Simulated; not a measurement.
**Run report: LaTl3, field-gradient calculation**

System: LaTl3 (4 atoms in the cell).
Method: DFT, PBEsol, PAW with the program's default frozen-core files, scalar-relativistic, no spin polarisation.

The structure derives from an entry of the Crystallography Open Database. It belongs to a series of runs on one base structure; here: equal xy, yz and zx shear strains of -2 %, PAW files.

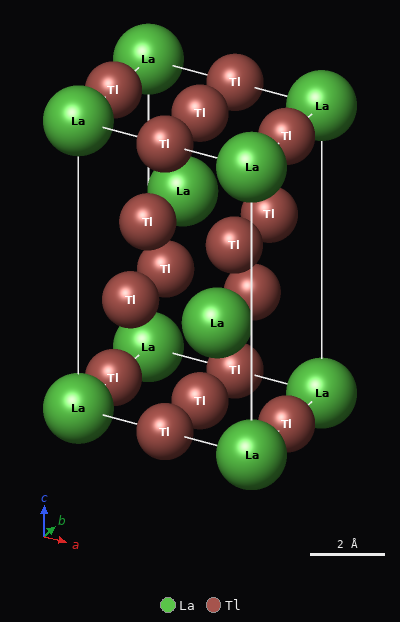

*The structure (spheres-only view of the cell 3 times as large as that of the calculation, set on its symmetry axes, seen slightly off an axis). An atom can appear more than once, as a periodic image.*

The input
```yaml
crystal:
  lattice:
    - [4.799, -0.04799, -0.04799]
    - [-0.04799, 4.799, -0.04799]
    - [-0.04799, -0.04799, 4.799]
  atoms:
    - { symbol: La, position: [0.0, 0.0, 0.0] }
    - { symbol: Tl, position: [0.0, 0.5, 0.5] }
    - { symbol: Tl, position: [0.5, 0.0, 0.5] }
    - { symbol: Tl, position: [0.5, 0.5, 0.0] }
kpoints:
  mp_grid: { grid: [8, 8, 8] }
scf:
  occupations: { method: fermi_dirac, width: 0.05 }
hamiltonian:
  xc: pbesol
  pseudopotentials: { kind: paw }
output:
  forces: true
  stress: true
  eigenvalues: true
  efg: { contact_densities: true }
```

Run as:
```bash
dft run input.yaml --threads 1 --pin off --max-ram 4096MiB --backend cpu --events-out ev --progress --plain --runs-dir out
```

What the program printed
```
La, Tl: output.efg is read without spin–orbit coupling, which moves field gradients at and beside such atoms by some per cent and up to a factor of two; PAW files take it under magnetization.noncollinear and magnetization.spin_orbit
Engine: dft, aarch64-unknown-linux-gnu
Pseudopotentials: kind: paw
Pseudopotential: La, paw, valence charge 11, recommended cutoff 420 eV (normal), La.paw
Pseudopotential: Tl, paw, valence charge 13, recommended cutoff 420 eV (normal), Tl.paw
Functional definition: PBEsol
  exchange = pbesol_x
  correlation = pbesol_c
Crystal: 4 atoms, lattice volume = 110.490 Å³
Basis set: ecut = 420 eV, 2145 PW (Γ), exchange–correlation on 72×72×72 points (8 copies of the dense FFT grid, shifted against one another)
Bands: 30, of which v1, the nominal top of the filled ones, is band 25 counted from 1 (24 counted from 0)
Symmetry: 12 space group operations
Space group: R-3m (ITA 166), of the structure as read, at distance tolerance 4.8e-5 Å
k-points: 65 of 512
Non-local potential: La, projectors of the file, l = 0: 3, l = 1: 2, l = 2: 2, l = 3: 3
Non-local potential: Tl, projectors of the file, l = 0: 2, l = 1: 2, l = 2: 2, l = 3: 1
PAW form: soft (Blöchl's): semilocal exchange-correlation on the pseudo side does not see the compensation charge
PAW frozen core: La, regenerated for the run's functional, and the local potential with it (the file was generated under x = pbe(κ = 0.804, μ = 0.2195149727645171), c = pbe(β = 0.06672455060314922))
PAW frozen core: Tl, regenerated for the run's functional, and the local potential with it (the file was generated under x = pbe(κ = 0.804, μ = 0.2195149727645171), c = pbe(β = 0.06672455060314922))
PAW one-centre angular grid: La, 590 points (default); XC on 64 Gauss nodes
PAW one-centre angular grid: Tl, 590 points (default); XC on 64 Gauss nodes
Initial density: superposition of atomic densities (neutral atoms: chi_scale 0, normalization atom), corrected by the library's trained network
Initial wavefunctions: pseudopotential atomic-orbital guess
Functional: x = pbesol(κ = 0.804, μ = 0.12345679012345678), c = pbesol(β = 0.046)
SCF iter   1: F=—  HF=-40049.919901 eV  |F-HF|=—  |Δ(HF+E_count)|=         —  Δρ=2.73e-3  dr2=1.40e-2  ethr=1.77e-3  ⟨swp⟩=5.0  Hψ=8100  notcnv=0
preconditioner: auto → Kerker (q_TF=auto, 2.391 Å⁻¹)  [metal: Δε(μ)=0.006 eV  Ē_g=11.378 eV  σ=0.050 eV  W_gap=0.03  n_scr=26 (ndim 8)  ℏωp=24.5 eV  f_vac=0.000  D(μ)=2.74/eV (n_scr^D=18)]
SCF iter   2: F=—  HF=-40049.915813 eV  |F-HF|=—  |Δ(HF+E_count)|=   4.09e-3  Δρ=1.29e-3  dr2=3.91e-3  ethr=2.80e-5  ⟨swp⟩=2.4  Hψ=4396  notcnv=0
SCF iter   3: F=—  HF=-40049.914800 eV  |F-HF|=—  |Δ(HF+E_count)|=   1.01e-3  Δρ=3.77e-4  dr2=4.01e-4  ethr=7.82e-6  ⟨swp⟩=2.4  Hψ=3284  notcnv=0
SCF iter   4: F=—  HF=-40049.914685 eV  |F-HF|=—  |Δ(HF+E_count)|=   1.15e-4  Δρ=6.64e-5  dr2=5.96e-6  ethr=8.01e-7  ⟨swp⟩=2.0  Hψ=2447  notcnv=0
SCF iter   5: F=—  HF=-40049.914670 eV  |F-HF|=—  |Δ(HF+E_count)|=   1.56e-5  Δρ=2.02e-5  dr2=5.68e-7  ethr=1.19e-8  ⟨swp⟩=2.2  Hψ=3516  notcnv=0
SCF iter   6: F=-40049.914670 eV  HF=-40049.914670 eV  |F-HF|=1.52e-9  |Δ(HF+E_count)|=   6.82e-9  Δρ=4.08e-6  dr2=3.00e-8  ethr=2.00e-10  ⟨swp⟩=5.7  Hψ=8435  notcnv=0
SCF 1 converged in 6 iterations: F = -40049.914670 eV  dr2 = 3.00e-8
  greatest PAW one-centre occupation: 0.971 electrons in one spin orbital (limit 2), on the La atom at site 0 (counted from 0), in its partial waves of l = 0
```

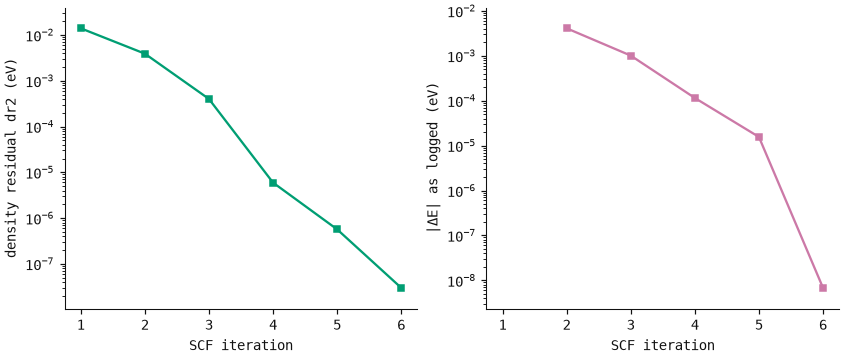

*Convergence of the self-consistent field: density residual dr2 and size of the energy change against the SCF iteration.*

The residual falls at every step.

```
SCF converged after 6 iterations
Free energy (F): -40049.914670 eV
Harris-Foulkes:  -40049.914670 eV  (|F-HF|=1.52e-9)
Internal energy: -40049.893317 eV  (E = F + TS)
E sigma→0 (E₀):  -40049.903993 eV
Entropy (-TS):   -0.021353 eV (-5.338 meV/atom)
Fermi energy:    11.802901 eV
--- Per-component energies (eV) ---
  E_band       = 43.397777
  E_kinetic    = 1197.836095
  E_local      = -2823.117938  (includes V_loc(G=0)·N_el)
  E_nonlocal   = 1052.878653
  E_hartree    = 1041.265198
  E_xc         = -825.415916
  E_vxc        = -575.410916  (∫ρ·V_xc dr)
  E_paw        = -35384.460080  (= ΣΔE_a)
  E_vpaw       = -891.315067  (= ΣTr[D̂ρ^β])
  E_aug_tail   = 0.000103  (compensation charges beyond the density's cutoff)
  E_ewald      = -4309.163736
  E_core_change = 0.284305  (= ΣΔE_core)
  E_smearing   = -0.021353  (= −TS)
  E_closure    = 0.000000  (closes the sum)
  Σ components = -40049.914670   (vs F -40049.914670, Δ=0.00e0)
--- Forces (eV/Å), atoms counted from 1 ---
  atom   1  La     0.00000000     0.00000000     0.00000000
  atom   2  Tl     0.00000000     0.00000000    -0.00000000
  atom   3  Tl    -0.00000000     0.00000000    -0.00000000
  atom   4  Tl     0.00000000     0.00000000    -0.00000000
  max |Σ_I F_I| component: 4.86e-29 eV/Å
--- Stress (GPa, compression-positive) ---
       -0.098442       0.629528       0.629528
        0.629528      -0.098442       0.629528
        0.629528       0.629528      -0.098442
  P = ⅓ Tr σ = -0.0984 GPa (-0.984 kbar)
--- PAW observables at the nuclei: V_zz in 10²¹ V/m², potentials from the cell's mean, atoms counted from 1 ---
  atom   1  La V_zz =    -1.599676   η = 0.0000   by run symmetry: allowed
            electrostatic potential = -9879.028028 V   contact ρ = 2244015.827630 e/Å³
  atom   2  Tl V_zz =   +25.753251   η = 0.0815   by run symmetry: allowed
            electrostatic potential = -17137.119759 V   contact ρ = 15264414.108360 e/Å³
  atom   3  Tl V_zz =   +25.753251   η = 0.0815   by run symmetry: allowed
            electrostatic potential = -17137.119759 V   contact ρ = 15264414.108360 e/Å³
  atom   4  Tl V_zz =   +25.753251   η = 0.0815   by run symmetry: allowed
            electrostatic potential = -17137.119759 V   contact ρ = 15264414.108360 e/Å³
--- Band table (eV; the first three rows and the last of 65) ---
  k-point 0: bands = ["-20.8981", "-4.6280", "-4.6174", "-4.6174", "0.0343", "0.0369", "0.0369", "0.0653", "0.2427", "0.2427", "0.4916", "0.4916", "0.5365", "0.7124", "0.7124", "0.8909", "0.9701", "0.9701", "0.9826", "2.3853", "7.7582", "7.7582", "10.8122", "10.8122", "11.0073", "13.2116", "13.2632", "13.2632", "13.6952", "13.9461"]
  k-point 1: bands = ["-20.8975", "-4.6504", "-4.6268", "-4.6215", "0.0472", "0.0651", "0.0691", "0.0914", "0.2580", "0.2678", "0.4892", "0.5045", "0.5416", "0.6956", "0.7129", "0.8732", "0.9317", "0.9382", "0.9748", "2.5197", "7.3181", "7.8128", "10.8071", "10.9193", "11.2122", "12.9017", "13.1359", "13.1725", "13.6963", "13.8770"]
  k-point 2: bands = ["-20.8959", "-4.7153", "-4.6367", "-4.6312", "0.0711", "0.1436", "0.1608", "0.1751", "0.2953", "0.3362", "0.4727", "0.5352", "0.5623", "0.6443", "0.7127", "0.8160", "0.8261", "0.8385", "0.9735", "2.9095", "6.3854", "7.9647", "10.7507", "10.8543", "11.8985", "12.0801", "13.0070", "13.0604", "13.6993", "13.8136"]
  k-point 64: bands = ["-20.8881", "-4.7036", "-4.6993", "-4.6993", "0.1615", "0.1615", "0.1845", "0.2173", "0.2912", "0.3513", "0.3513", "0.5568", "0.5568", "0.5955", "0.5955", "0.6001", "0.8821", "0.9203", "0.9203", "5.8787", "5.8787", "6.1732", "8.7009", "10.4910", "10.4910", "10.7160", "13.6340", "13.6340", "13.6530", "13.6985"]
```

Results in brief

| quantity | value |
| --- | --- |
| outcome | converged |
| space group (tolerance 0.01 Å) | R-3m (166) |
| electrons treated | 50 |
| free energy | −40049.9147 eV |
| Fermi energy | 11.803 eV |
| pressure | −0.10 GPa |
| field gradient V_zz (10²¹ V/m²) | La −1.60, Tl 25.75, Tl 25.75, Tl 25.75 |
| largest force (length of the vector) | under 0.001 eV/Å |
| hardware | 1 thread of Arm Neoverse V2, 112 GiB of memory available, shared host |
| wall time | 15 s |
| peak memory | 0.53 GiB |

Warnings of the run: the field gradients leave out spin–orbit coupling. Spin–orbit coupling is left out, which matters for Tl.
